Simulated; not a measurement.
# Atomic motion in the optical modes of PbI₂

PbI₂, trigonal, space group P3̄m1 (No. 164), with a = 4.790 Å and c = 8.763 Å. Drawn are two of the zone-centre modes. The arrows give direction and relative size of each atom's displacement. Modes computed with RPBE by linear response (a plane-wave cutoff of 420 eV and 6 × 6 × 4 k-points), at the computed lattice constants.

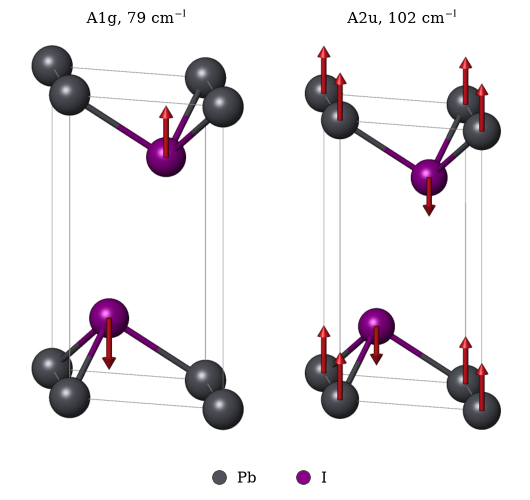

The A1g mode at 79 cm⁻¹: only I atoms move. It absorbs no infrared light. The A2u mode at 102 cm⁻¹: Pb has 55 % of the kinetic energy. It absorbs infrared light.

Its layers are held together partly by dispersion forces, which RPBE leaves out, so spacings and soft modes between them are uncertain.

Run time: 37 s on 4 threads of Intel Xeon 6975P-C (Granite Rapids), shared host (DFPT phonons, RPBE, PbI2, 3 atoms, k-mesh 6×6×4, cutoff 420 eV).
